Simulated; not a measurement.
## P3 (charge −1): single-point calculation

The run: single-point calculation of P3, charge −1. Method and program: RKS PBE0-D4/def2-TZVPD.

The geometry comes from this level: PBE0-D4/def2-TZVP.

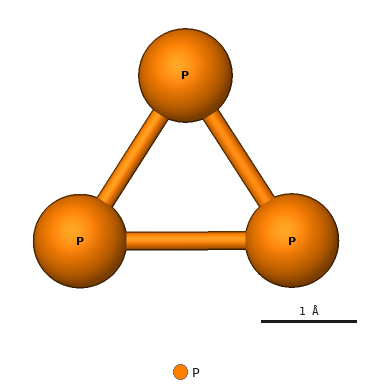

Fig. 1: The structure (ball-and-stick view, seen on its broad side).

### The input
```yaml
crystal:
  periodic: [false, false, false]
  atoms:
    - {symbol: P, position_ang: [0.341336, 1.060607, 0.328272]}
    - {symbol: P, position_ang: [-1.184239, -0.333686, 0.256798]}
    - {symbol: P, position_ang: [0.842903, -0.726931, -0.585070]}
basis:
  gaussian: {orbitals: def2-TZVPD}
total_charge: -1
hamiltonian: {xc: pbe0, dispersion: d4}
output: {orbitals: {seedname: orbitals}}
```

Launch command:
```bash
dft run in.yaml --threads 4 --pin off --events-out ev --progress --plain --max-ram 3916MiB
```

### Output
```
Functional definition: PBE0
  name "PBE0"
  cite "Adamo & Barone, J. Chem. Phys. 110, 6158 (1999) doi:10.1063/1.478522"
  cite "Perdew, Burke & Ernzerhof, Phys. Rev. Lett. 77, 3865 (1996) doi:10.1103/PhysRevLett.77.3865"
  parent pbe
  parameter a = 0.25
  parameter kappa = 0.804
  parameter beta = 0.06672455060314922
  exchange = (1 - a)*pbe_x(kappa = kappa, mu = beta*pi^2/3) + a*exact_x
  correlation = pbe_c(beta = beta)
876 factors; their error is unknown
mean field evaluation 1: about -27856.1516 eV, gradient 1.3e1 eV
mean field evaluation 2: about -27854.3349 eV, gradient 2.7e1 eV
mean field evaluation 4: about -27856.7437 eV, gradient 1.3e0 eV
mean field evaluation 8: about -27856.8386 eV, gradient 1.7e-1 eV
mean field evaluation 16: about -27856.8386 eV, gradient 5.2e-5 eV
mean field -27856.83859266 eV, -1023.7199362368 hartree, gradient 5.2e-5 eV, S^2 0.000000; 0 other end points of the search recorded, 0 dependent functions left out
reference -27856.83861490 eV, -1023.7199370542 hartree; 23, 23 occupied and 106, 106 virtual orbitals, 876 factors
Total energy: -27856.96385089 eV, -1023.7245393918 hartree
```

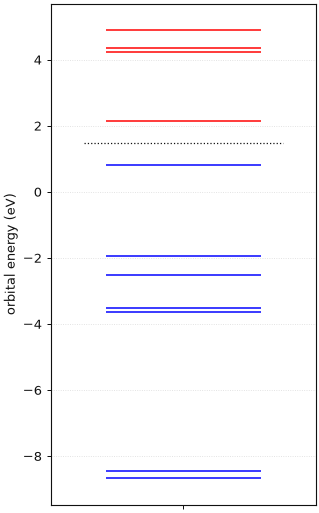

Fig. 2: Orbital energies near the frontier; the dotted line parts filled from empty levels, and levels within 0.02 eV of each other stand side by side. Highest filled 0.80 eV, lowest empty 2.14 eV, 1.34 eV apart.

### Summary

```tsv
quantity	value
outcome	converged
total energy	−27856.9639 eV
mean-field energy	−27856.8386 eV
dispersion energy	−0.1252 eV
SCF solution under orbital rotations	stable
HOMO	0.80 eV
LUMO	2.14 eV
hardware	4 threads of Intel Xeon @ 2.50GHz, 180 GiB of memory available, shared host
wall time	2.8 s (CPU time 6.3 s)
peak memory	0.25 GiB
```

### Remarks

The highest filled orbital lies above zero: either the extra electron isn't bound at this level, or the self-interaction error of the functional lifts the level.
